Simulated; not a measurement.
# Ca3ScB3: what a guessed cell relaxes into, part 2 of 2

Where does this trial cell of Ca3ScB3 go when cell and atoms are let free?

DFT PBE, scalar-relativistic, plane waves, PAW. The steps go on from the part before.

## (4) Relaxation on the finer mesh

The end of the coarse run is made exact in the group found at a tolerance of 0.06 Å and reduced to its primitive cell.

input.yaml reads:

```yaml
crystal:
  lattice:
    - [5.6696926978, 0.0, 0.0]
    - [0.0, 5.6696926978, 0.0]
    - [0.0, 0.0, 5.6696926978]
  atoms:
    - { symbol: Ca, position: [0.5, 0.0, 0.5] }
    - { symbol: Ca, position: [0.5, 0.5, 0.0] }
    - { symbol: Ca, position: [0.0, 0.5, 0.5] }
    - { symbol: Sc, position: [0.5, 0.5, 0.5] }
    - { symbol: B, position: [0.0, 0.5, 0.0] }
    - { symbol: B, position: [0.0, 0.0, 0.5] }
    - { symbol: B, position: [0.5, 0.0, 0.0] }
basis:
  ecutwfc: 420
kpoints:
  mp_grid: { grid: [8, 8, 8] }
hamiltonian:
  xc: pbe
scf:
  occupations: { method: gaussian, width: 0.1 }
output:
  forces: true
  stress: true
  eigenvalues: true
  write_density: true
  write_potential: true
  elf: true
  volumetric_format: npy
relax:
  adjacent_minimum: "off"
  f_tol: 0.01
  max_steps: 80
  cell: { stress_tol: 0.05 }
```

Launch:

```
dft run input.yaml --threads 1 --pin off --max-ram 2048MiB --backend cpu --events-out ev --progress --plain --runs-dir out
```

Output, shortened:

```text
Warning: RAYON_NUM_THREADS=1 ignored (pool sized by the plan → 1); use --threads N
[...]
Pseudopotentials: kind: paw
Pseudopotential: Ca, paw, valence charge 10, recommended cutoff 420 eV (normal), Ca.paw
Pseudopotential: Sc, paw, valence charge 11, recommended cutoff 420 eV (normal), Sc.paw
Pseudopotential: B, paw, valence charge 3, recommended cutoff 420 eV (normal), B.paw
Functional definition: PBE
[...]
Crystal: 7 atoms, lattice volume = 182.255 Å³
Basis set: ecut = 420 eV, 3575 PW (Γ), exchange–correlation on 80×80×80 points (8 copies of the dense FFT grid, shifted against one another)
Bands: 32, of which v1, the nominal top of the filled ones, is band 25 counted from 1 (24 counted from 0)
Symmetry: 48 space group operations
Space group: Pm-3m (ITA 221), of the structure as read, at distance tolerance 5.7e-5 Å
k-points: 35 of 512
[...]
       -0.000000       0.000000      -0.002649
  P = ⅓ Tr σ = -0.0026 GPa (-0.026 kbar)
--- Band table (eV; the first three rows and the last of 35) ---
[...]
--- Relaxed structure (2 steps of the walk, 2 accepted, 1 SCFs on fresh bases) ---
  F+E_penalty+E_count = -8041.22221570 eV   max|allowed force component| = 2.102e-29 eV/Å   (the final SCF, on the basis selected at the relaxed cell)
  cell:  # Å, volume = 183.0024 Å³
    - [5.677435985603091, -4.0123540508067415e-35, -1.6049416203226965e-35]
    - [-4.0123540508067415e-35, 5.677435985603091, 0.0]
    - [-1.6049416203226965e-35, 0.0, 5.677435985603091]
  atoms:
    - { symbol: Ca, position: [0.5, 2.3759274613893564e-46, 0.5] }
    - { symbol: Ca, position: [0.5, 0.5, 1.1916437936048864e-46] }
    - { symbol: Ca, position: [-1.3019905551389865e-46, 0.5, 0.5] }
    - { symbol: Sc, position: [0.5, 0.5, 0.5] }
    - { symbol: B, position: [-1.9838689607424175e-45, 0.5, -1.2799149049240941e-46] }
    - { symbol: B, position: [-1.9426754757915047e-45, 3.1630080983756344e-47, 0.5] }
    - { symbol: B, position: [0.5, -1.846325815996363e-46, -1.6918433567089218e-46] }
```

It took 35 s on 1 thread of Intel Xeon Platinum 8375C at 2.90GHz (Ice Lake), shared host; peak memory 0.57 GiB.

Relaxation path:

| step | E - E(step 1) (eV/cell) | largest force component (eV/Å) | pressure (GPa) | volume (Å³) |
| --- | --- | --- | --- | --- |
| 1 | 0.0000 | 0.0000 | 0.09 | 182.25 |
| 2 | -0.0001 | 0.0000 | 0.00 | 183.00 |
| 3 | -0.0002 | 0.0000 | 0.00 | 183.00 |

Step 1 is the start. Step 3 repeats the geometry before it on a plane-wave basis chosen anew for that cell, so its energy need not be comparable with the rows above.

|  | before | after | change |
| --- | --- | --- | --- |
| a (Å) | 5.670 | 5.677 | +0.1 % |
| b (Å) | 5.670 | 5.677 | +0.1 % |
| c (Å) | 5.670 | 5.677 | +0.1 % |
| volume (Å³/atom) | 26.04 | 26.14 | +0.4 % |
| shortest distance (Å) | 2.835 | 2.839 | +0.1 % |
| space group (0.01 Å) | Pm-3m | Pm-3m | same |

The run keeps the 48 symmetry operations of the start, so it could not have lowered the symmetry.

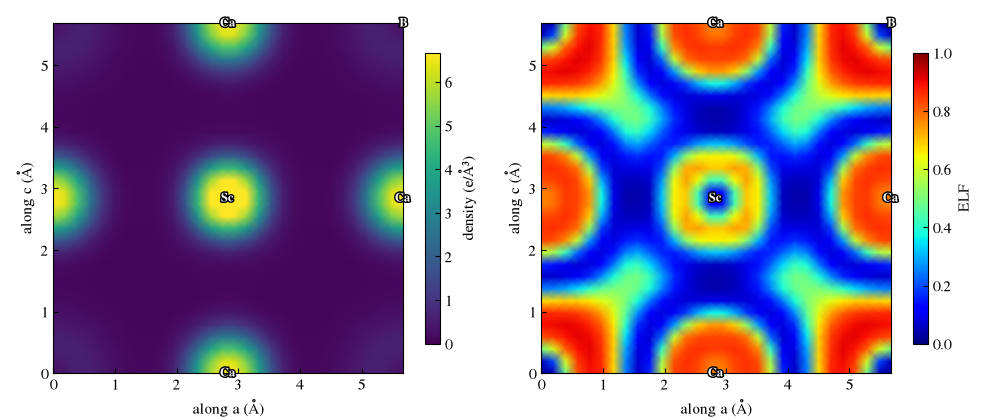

Density (left) and ELF (right) in a lattice plane of the grid's cell (edges 5.68 and 5.68 Å, at 0.500 of the third edge), which holds Ca and Sc and B. Only atoms in the plane are labelled; the density scale stops at 6.67 e/Å³. Both are smooth fields of the valence electrons: close to the nuclei they are not physical.

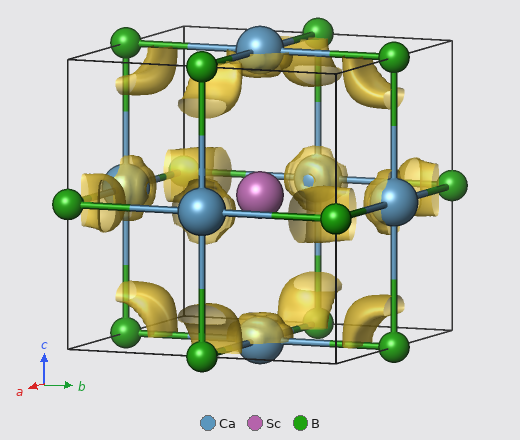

Surface of ELF = 0.85, drawn in one cell.

The highest ELF values outside the cores: 0.91 in the shell around B, 0.9 Å from B; 0.91 beside B, off the lines to its neighbours, 0.8 Å from B; 0.53 between the atoms, 1.9 Å from Sc.

## (5) Summary of results

What follows sums up all 2 parts. Changes of volume or cell count from the first structure of part 1.

| quantity | value |
| --- | --- |
| symmetry at the end (tolerance 0.05 Å) | space group Pm-3m (No. 221) |
| conventional cell | a = 5.677 Å, b = 5.677 Å, c = 5.677 Å, α = 90.00°, β = 90.00°, γ = 90.00° |
| volume | 26.14 Å³/atom |
| energy over the elements | +1.85 eV/atom |
| gap on the mesh | none (metal) |

What this shows: The space group Pm-3m (No. 221) is kept, and the volume per atom grows by 84.4 % from the first guess. With a positive formation energy it can't be a ground state. No finished test with a distortion of lower symmetry is shown, so the end may be a saddle point.
